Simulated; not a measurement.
# CH₂Mg (triplet): one geometry, many settings at distance C1–Mg2 = 1.822 Å

Aim: run CH₂Mg (triplet) at one geometry under a spread of methods and options, and see what each costs and gives.

Method: the settings change from run to run; program: unnamed code, Gaussian basis.

32 further runs of the same task are left out: 16 for a known fault of the program, 13 that didn't finish, 3 set aside as unsound or not needed. Runs told in other sessions of the task aren't counted.

## 1. The geometry

The geometry derives from a PBE0/def2-TZVP stationary point (not a proven minimum). One bond is set to the value named and the two fragments are kept rigid.

4 atoms, charge 0, spin multiplicity 3.

Atoms are counted from 1 here; the program's logs count them from 0.

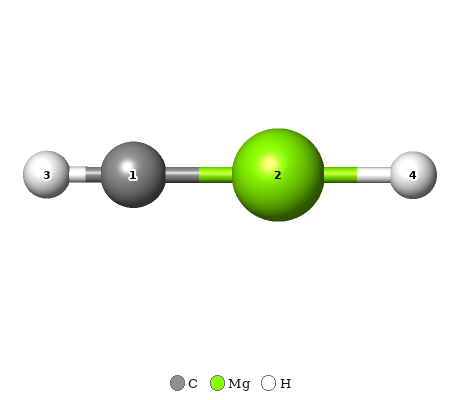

The geometry (carbon grey, magnesium green, hydrogen white); atoms are numbered from 1 in the order of the file.

## 2. CISD/6-31G

The input, in.yaml:

```yaml
crystal:
  periodic: [false, false, false]
  atoms:
    - {symbol: C, position_ang: [0.000000, 0.000000, 1.062915]}
    - {symbol: Mg, position_ang: [0.000000, 0.000000, -0.759086]}
    - {symbol: H, position_ang: [0.000000, 0.000000, 2.151699]}
    - {symbol: H, position_ang: [0.000000, 0.000000, -2.455528]}
basis:
  gaussian: {orbitals: 6-31G, point_charges: [{charge: 1.00, position_ang: [3.420, -0.197, 0.502]}]}
magnetization: {spin_polarized: false, initial_magnetization: 2}
correlation: {active_space: {ras: {orbitals: [3, 2, 15], electrons: 8, max_holes: 2, max_particles: 2}, fixed_orbitals: true}}
accuracy: high
```

On the command line:

```bash
dft run in.yaml --threads 1 --pin off --events-out ev --progress --plain --max-ram 2393MiB
```

What it wrote:

```text
Functional definition: HF
  name "HF"
  cite "Fock, Z. Phys. 61, 126 (1930) doi:10.1007/BF01340294"
  parent pbe
  exchange = exact_x
  correlation = 0
582 factors; integrals over basis functions are off by at most 3.2e-9 eV
mean field evaluation 1: about -6488.8719 eV, gradient 1.0e1 eV
mean field evaluation 2: about -6488.8940 eV, gradient 1.0e1 eV
mean field evaluation 4: about -6489.4820 eV, gradient 9.4e-1 eV
mean field evaluation 8: about -6489.4869 eV, gradient 1.5e-3 eV
mean field -6489.48687761 eV, -238.4842440200 hartree, gradient 3.0e-8 eV, S^2 2.000000; 0 other end points of the search recorded, 0 dependent functions left out
reference -6489.48687761 eV, -238.4842440200 hartree; 11, 9 occupied and 15, 17 virtual orbitals, 582 factors
state -6491.91824327 eV, -238.5735950599 hartree
Total energy: -6491.91824327 eV, -238.5735950599 hartree
```

Run time: 0.51 s. Hardware: 1 thread of Arm Neoverse V1, shared host.

From the report: 19,300 determinants.

## 3. BCCD(T)/6-31G

The input, in.yaml:

```yaml
crystal:
  periodic: [false, false, false]
  atoms:
    - {symbol: C, position_ang: [0.000000, 0.000000, 1.062915]}
    - {symbol: Mg, position_ang: [0.000000, 0.000000, -0.759086]}
    - {symbol: H, position_ang: [0.000000, 0.000000, 2.151699]}
    - {symbol: H, position_ang: [0.000000, 0.000000, -2.455528]}
basis:
  gaussian: {orbitals: 6-31G}
magnetization: {spin_polarized: true, initial_magnetization: 2}
hamiltonian: {xc: {name: PBE}}
correlation: {method: bccd_t, electrons: valence, diis_vectors: 12}
accuracy: high
```

Launched as before.

What it wrote, shortened:

```text
Functional definition: PBE
  name "PBE"
  cite "Perdew, Burke & Ernzerhof, Phys. Rev. Lett. 77, 3865 (1996) doi:10.1103/PhysRevLett.77.3865"
  parent pbe
[...]
582 factors; integrals over basis functions are off by at most 3.5e-9 eV
[...]
mean field -6503.69189266 eV, -239.0062686947 hartree, gradient 6.7e-9 eV, S^2 2.005714; 0 other end points of the search recorded, 0 dependent functions left out
2 core orbitals not correlated: weight in the atoms' cores, before any rotation towards them, 1.000 or more for the frozen orbitals, at most 0.000 for the correlated occupied ones
reference -6489.37619371 eV, -238.4801764617 hartree; 9, 7 occupied and 15, 17 virtual orbitals, 582 factors
second order -2.06045731 eV of doubles, -0.20755555 eV of singles
cycle   1  -2.56041325 eV  change   -2.9e-1 eV  update   4.7e-2
[...]
cycle  23  -2.72411431 eV  change  -4.4e-11 eV  update  9.3e-10
perturbative correction -0.03833579 eV, -0.0014088142 hartree
Total energy: -6492.13864381 eV, -238.5816946303 hartree
```

Wall time 3.5 s (1 thread of Arm Neoverse V1, shared host).

From the report: ⟨S²⟩ of the determinant 2.006 (pure triplet: 2.00); correlation -2.7625 eV; largest double amplitude 0.04.

## 4. MRCISD+Q(relaxed)(2,3)/6-31G

in.yaml, as its differences from that of step 3:

```diff
@@ -9,5 +9,3 @@
   gaussian: {orbitals: 6-31G}
-magnetization: {spin_polarized: true, initial_magnetization: 2}
-hamiltonian: {xc: {name: PBE}}
-correlation: {method: bccd_t, electrons: valence, diis_vectors: 12}
-accuracy: high
+magnetization: {spin_polarized: false, initial_magnetization: 2}
+correlation: {method: fic_mrcisd_q_relaxed, electrons: valence, active_space: {window: {electrons: 2, orbitals: 3}}}
```

The command is unchanged.

What it wrote, shortened:

```text
Functional definition: HF
  name "HF"
  cite "Fock, Z. Phys. 61, 126 (1930) doi:10.1007/BF01340294"
  parent pbe
[...]
323 factors; integrals over basis functions are off by at most 2.6e-4 eV
[...]
mean field -6489.55007279 eV, -238.4865664001 hartree, gradient 1.7e-6 eV, S^2 2.000000; 0 other end points of the search recorded, 0 dependent functions left out
reference -6489.55007279 eV, -238.4865664001 hartree; 11, 9 occupied and 15, 17 virtual orbitals, 323 factors
state -6489.55007279 eV, -238.4865664001 hartree
contracted CI cycle   1: correlation 0.00000000 eV, 0.0000000000 hartree, residual 1.17e1 eV
contracted CI cycle   2: correlation -2.36655928 eV, -0.0869694493 hartree, residual 1.96e0 eV
contracted CI cycle   3: correlation -2.45577830 eV, -0.0902481878 hartree, residual 6.03e-1 eV
contracted CI cycle   4: correlation -2.46402916 eV, -0.0905514016 hartree, residual 1.67e-1 eV
contracted CI cycle   5: correlation -2.46483762 eV, -0.0905811117 hartree, residual 5.82e-2 eV
contracted CI cycle   6: correlation -2.46491729 eV, -0.0905840397 hartree, residual 1.92e-2 eV
contracted CI cycle   7: correlation -2.46492443 eV, -0.0905843022 hartree, residual 5.07e-3 eV
contracted CI cycle   8: correlation -2.46492494 eV, -0.0905843209 hartree, residual 1.36e-3 eV
state -6489.55007279 eV, -238.4865664001 hartree; corrected -6492.16493113 eV, -238.5826606715 hartree
WARN: 1 active orbitals are nearly empty or full. The corrections depend on them more than the energy does, and are more stable in an active space without them
Total energy: -6492.16493113 eV, -238.5826606715 hartree
```

It took 0.6 s on 1 thread of Arm Neoverse V1, shared host.

From the report: 4 determinants; active occupations 1.00, 1.00, 0.00. The report marks this result as in doubt.

## 5. CCSD/6-31G

in.yaml, as its differences from that of step 4:

```diff
@@ -10,2 +10,5 @@
 magnetization: {spin_polarized: false, initial_magnetization: 2}
-correlation: {method: fic_mrcisd_q_relaxed, electrons: valence, active_space: {window: {electrons: 2, orbitals: 3}}}
+hamiltonian: {xc: {name: PBE0}}
+correlation: {method: ccsd, electrons: outside_noble_gas}
+accuracy: high
+output: {forces: true}
```

Launched as before.

What it wrote, shortened:

```text
Functional definition: PBE0
  name "PBE0"
  cite "Adamo & Barone, J. Chem. Phys. 110, 6158 (1999) doi:10.1063/1.478522"
  cite "Perdew, Burke & Ernzerhof, Phys. Rev. Lett. 77, 3865 (1996) doi:10.1103/PhysRevLett.77.3865"
  parent pbe
[...]
582 factors; integrals over basis functions are off by at most 3.5e-9 eV
[...]
mean field -6504.45719426 eV, -239.0343930097 hartree, gradient 1.7e-8 eV, S^2 2.000000; 0 other end points of the search recorded, 0 dependent functions left out
6 core orbitals not correlated: weight in the atoms' cores, before any rotation towards them, 1.000 or more for the frozen orbitals, at most 0.000 for the correlated occupied ones
reference -6489.42066523 eV, -238.4818107600 hartree; 5, 3 occupied and 15, 17 virtual orbitals, 582 factors
second order -1.91943703 eV of doubles, -0.12885611 eV of singles
cycle   1  -2.39676284 eV  change   -3.5e-1 eV  update   5.1e-2
[...]
cycle  26  -2.58065362 eV  change   6.1e-10 eV  update  5.7e-10
[...]
Total energy: -6492.00131885 eV, -238.5766480313 hartree
Atom 0 at     0.000000     0.000000     1.062915 Å, force     0.000000    -0.000000     3.975824 eV/Å
Atom 1 at     0.000000     0.000000    -0.759086 Å, force     0.000000    -0.000000    -3.833681 eV/Å
Atom 2 at     0.000000     0.000000     2.151699 Å, force    -0.000000     0.000000     0.323220 eV/Å
Atom 3 at     0.000000     0.000000    -2.455528 Å, force     0.000000    -0.000000    -0.465363 eV/Å
Dipole moment:     0.000000    -0.000000     0.184643 e Å
```

Wall time 6 s (1 thread of Arm Neoverse V1, shared host).

From the report: correlation -2.5807 eV; T1 0.022; largest double amplitude 0.04. The orbitals are Kohn-Sham ones, so correlation energy and T1 don't compare with those on Hartree-Fock orbitals.

## 6. BCCD(T) on ROHF/6-31G

in.yaml, as its differences from that of step 5:

```diff
@@ -10,4 +10,3 @@
 magnetization: {spin_polarized: false, initial_magnetization: 2}
-hamiltonian: {xc: {name: PBE0}}
-correlation: {method: ccsd, electrons: outside_noble_gas}
+correlation: {method: bccd_t, electrons: outside_noble_gas}
 accuracy: high
```

The command is unchanged.

What it wrote, shortened:

```text
Functional definition: HF
  name "HF"
  cite "Fock, Z. Phys. 61, 126 (1930) doi:10.1007/BF01340294"
  parent pbe
[...]
582 factors; integrals over basis functions are off by at most 3.5e-9 eV
[...]
mean field -6489.55031040 eV, -238.4865751320 hartree, gradient 1.5e-8 eV, S^2 2.000000; 0 other end points of the search recorded, 0 dependent functions left out
6 core orbitals not correlated: weight in the atoms' cores, before any rotation towards them, 1.000 or more for the frozen orbitals, at most 0.000 for the correlated occupied ones
reference -6489.55031040 eV, -238.4865751320 hartree; 5, 3 occupied and 15, 17 virtual orbitals, 582 factors
second order -1.83499418 eV of doubles, -0.07136324 eV of singles
cycle   1  -2.30945743 eV  change   -4.0e-1 eV  update   5.6e-2
[...]
cycle  23  -2.49270772 eV  change   4.2e-10 eV  update  8.1e-10
perturbative correction -0.03545498 eV, -0.0013029465 hartree
[...]
Total energy: -6492.07847310 eV, -238.5794833976 hartree
Atom 0 at     0.000000     0.000000     1.062915 Å, force     0.000000    -0.000000     3.965588 eV/Å
Atom 1 at     0.000000     0.000000    -0.759086 Å, force    -0.000000     0.000000    -3.843637 eV/Å
Atom 2 at     0.000000     0.000000     2.151699 Å, force    -0.000000     0.000000     0.347872 eV/Å
Atom 3 at     0.000000     0.000000    -2.455528 Å, force     0.000000    -0.000000    -0.469823 eV/Å
Dipole moment:     0.000000    -0.000000     0.191594 e Å
```

Run time: 1.8 s. Hardware: 1 thread of Arm Neoverse V1, shared host.

From the report: correlation -2.5282 eV; largest double amplitude 0.04.

## 7. CISD/6-31G

in.yaml, as its differences from that of step 6:

```diff
@@ -10,4 +10,3 @@
 magnetization: {spin_polarized: false, initial_magnetization: 2}
-correlation: {method: bccd_t, electrons: outside_noble_gas}
+correlation: {active_space: {ras: {orbitals: [3, 2, 15], electrons: 8, max_holes: 2, max_particles: 2}, fixed_orbitals: true}}
 accuracy: high
-output: {forces: true}
```

Launched as before.

What it wrote:

```text
Functional definition: HF
  name "HF"
  cite "Fock, Z. Phys. 61, 126 (1930) doi:10.1007/BF01340294"
  parent pbe
  exchange = exact_x
  correlation = 0
582 factors; integrals over basis functions are off by at most 3.5e-9 eV
mean field evaluation 1: about -6488.9595 eV, gradient 1.0e1 eV
mean field evaluation 2: about -6488.9811 eV, gradient 1.0e1 eV
mean field evaluation 4: about -6489.5478 eV, gradient 7.7e-1 eV
mean field evaluation 8: about -6489.5503 eV, gradient 3.1e-4 eV
mean field -6489.55031040 eV, -238.4865751320 hartree, gradient 1.5e-8 eV, S^2 2.000000; 0 other end points of the search recorded, 0 dependent functions left out
reference -6489.55031040 eV, -238.4865751320 hartree; 11, 9 occupied and 15, 17 virtual orbitals, 582 factors
state -6491.95095349 eV, -238.5747971384 hartree
Total energy: -6491.95095349 eV, -238.5747971384 hartree
```

It took 0.9 s on 1 thread of Arm Neoverse V1, shared host.

From the report: 5,378 determinants.

## 8. CISD/6-31G

in.yaml, as its differences from that of step 7:

```diff
@@ -10,3 +10,3 @@
 magnetization: {spin_polarized: false, initial_magnetization: 2}
+hamiltonian: {pseudopotentials: {relativity: scalar}}
 correlation: {active_space: {ras: {orbitals: [3, 2, 15], electrons: 8, max_holes: 2, max_particles: 2}, fixed_orbitals: true}}
-accuracy: high
```

Launched as before.

What it wrote:

```text
Functional definition: HF
  name "HF"
  cite "Fock, Z. Phys. 61, 126 (1930) doi:10.1007/BF01340294"
  parent pbe
  exchange = exact_x
  correlation = 0
323 factors; integrals over basis functions are off by at most 2.6e-4 eV
mean field evaluation 1: about -6496.9885 eV, gradient 1.0e1 eV
mean field evaluation 2: about -6497.0098 eV, gradient 1.0e1 eV
mean field evaluation 4: about -6497.5764 eV, gradient 7.6e-1 eV
mean field evaluation 8: about -6497.5787 eV, gradient 3.0e-4 eV
mean field -6497.57874361 eV, -238.7816146106 hartree, gradient 1.7e-6 eV, S^2 2.000000; 0 other end points of the search recorded, 0 dependent functions left out
reference -6497.57874361 eV, -238.7816146106 hartree; 11, 9 occupied and 15, 17 virtual orbitals, 323 factors
state -6499.98011520 eV, -238.8698633888 hartree
Total energy: -6499.98011520 eV, -238.8698633888 hartree
Relativity: scalar
```

Run time: 0.75 s. Hardware: 1 thread of Arm Neoverse V1, shared host.

From the report: 5,378 determinants.

## 9. CCSD on ROHF/cc-pVDZ

The input, in.yaml:

```yaml
crystal:
  periodic: [false, false, false]
  atoms:
    - {symbol: C, position_ang: [0.000000, 0.000000, 1.062915]}
    - {symbol: Mg, position_ang: [0.000000, 0.000000, -0.759086]}
    - {symbol: H, position_ang: [0.000000, 0.000000, 2.151699]}
    - {symbol: H, position_ang: [0.000000, 0.000000, -2.455528]}
basis:
  gaussian: {orbitals: cc-pVDZ}
magnetization: {spin_polarized: false, initial_magnetization: 2}
correlation: {method: ccsd, electrons: valence, diis_vectors: 12}
output: {forces: true}
```

The command is unchanged.

What it wrote, shortened:

```text
Functional definition: HF
  name "HF"
  cite "Fock, Z. Phys. 61, 126 (1930) doi:10.1007/BF01340294"
  parent pbe
[...]
383 factors; integrals over basis functions are off by at most 8.4e-4 eV
[...]
mean field -6490.41711129 eV, -238.5184294773 hartree, gradient 1.1e-6 eV, S^2 2.000000; 0 other end points of the search recorded, 0 dependent functions left out
2 core orbitals not correlated: weight in the atoms' cores, before any rotation towards them, 1.000 or more for the frozen orbitals, at most 0.000 for the correlated occupied ones
reference -6490.41711129 eV, -238.5184294773 hartree; 9, 7 occupied and 31, 33 virtual orbitals, 383 factors
second order -3.48849202 eV of doubles, -0.09060920 eV of singles
cycle   1  -4.13637728 eV  change   -5.6e-1 eV  update   5.2e-2
[...]
cycle  12  -4.33299807 eV  change    9.7e-7 eV  update   1.5e-6
[...]
Total energy: -6494.75010936 eV, -238.6776642194 hartree
Atom 0 at     0.000000     0.000000     1.062915 Å, force    -0.000000    -0.000000     3.469356 eV/Å
Atom 1 at     0.000000     0.000000    -0.759086 Å, force    -0.000000     0.000000    -3.865258 eV/Å
Atom 2 at     0.000000     0.000000     2.151699 Å, force     0.000000    -0.000000     0.505033 eV/Å
Atom 3 at     0.000000     0.000000    -2.455528 Å, force    -0.000000    -0.000000    -0.109131 eV/Å
Dipole moment:     0.000000    -0.000000     0.187709 e Å
```

It took 3.2 s on 1 thread of Arm Neoverse V1, shared host.

From the report: correlation -4.3330 eV; T1 0.014; largest double amplitude 0.04.

## 10. MP2 on ROHF/6-31G

in.yaml, as its differences from that of step 9:

```diff
@@ -8,5 +8,4 @@
 basis:
-  gaussian: {orbitals: cc-pVDZ}
+  gaussian: {orbitals: 6-31G}
 magnetization: {spin_polarized: false, initial_magnetization: 2}
-correlation: {method: ccsd, electrons: valence, diis_vectors: 12}
-output: {forces: true}
+correlation: {method: mp2, electrons: all}
```

Launched as before.

What it wrote:

```text
Functional definition: HF
  name "HF"
  cite "Fock, Z. Phys. 61, 126 (1930) doi:10.1007/BF01340294"
  parent pbe
  exchange = exact_x
  correlation = 0
323 factors; integrals over basis functions are off by at most 2.6e-4 eV
mean field evaluation 1: about -6488.9596 eV, gradient 1.0e1 eV
mean field evaluation 2: about -6488.9809 eV, gradient 1.0e1 eV
mean field evaluation 4: about -6489.5476 eV, gradient 7.7e-1 eV
mean field evaluation 8: about -6489.5501 eV, gradient 3.1e-4 eV
mean field -6489.55007279 eV, -238.4865664001 hartree, gradient 1.7e-6 eV, S^2 2.000000; 0 other end points of the search recorded, 0 dependent functions left out
mean field evaluation 16: about -6489.6842 eV, gradient 3.1e-1 eV
reference -6489.55007279 eV, -238.4865664001 hartree; 11, 9 occupied and 15, 17 virtual orbitals, 323 factors
second order -1.94665911 eV of doubles, -0.07208934 eV of singles
Total energy: -6491.56882125 eV, -238.5607540374 hartree
```

It took 0.21 s on 1 thread of Arm Neoverse V1, shared host.

## 11. The runs in one table

Where basis and cores are those of an earlier FCI/6-31G run (-6492.0930 eV), and the records show the same count of frozen orbitals and kind of state, the miss against it is given; a blank cell means that this couldn't be shown. † marks a result that the program doubts.

| level | correlated | functions | energy (eV) | from FCI (meV) | time |
| --- | --- | --- | --- | --- | --- |
| CISD/6-31G (beside a point charge) | outside noble gas | 26 | -6491.9182 |  | 0.51 s |
| BCCD(T)/6-31G (on PBE orbitals) | valence | 26 | -6492.1386 |  | 3.5 s |
| MRCISD+Q(relaxed)(2,3)/6-31G † | valence | 26 | -6492.1649 |  | 0.6 s |
| CCSD/6-31G (on PBE0 orbitals) | outside noble gas | 26 | -6492.0013 | 91.7 | 6 s |
| BCCD(T) on ROHF/6-31G | outside noble gas | 26 | -6492.0785 | 14.6 | 1.8 s |
| CISD/6-31G | outside noble gas | 26 | -6491.9510 | 142.1 | 0.9 s |
| CISD/6-31G (relativity set) | outside noble gas | 26 | -6499.9801 |  | 0.75 s |
| CCSD on ROHF/cc-pVDZ | valence | 42 | -6494.7501 |  | 3.2 s |
| MP2 on ROHF/6-31G | all | 26 | -6491.5688 |  | 0.21 s |

## 12. Summary of results

| quantity | value |
| --- | --- |
| runs | 9 |
| quickest | MP2 on ROHF/6-31G, 0.21 s |
| slowest | CCSD/6-31G (on PBE0 orbitals), 6 s |

Total energies in different bases, with other cores or another treatment of relativity can't be set against each other. CCSD/6-31G (on PBE0 orbitals) took 29 times as long as MP2 on ROHF/6-31G; the jobs differ in more than the method. Among the correlated runs with a miss given, it spans +15 to +142 meV. Cores frozen from Kohn-Sham orbitals shift the total energy.
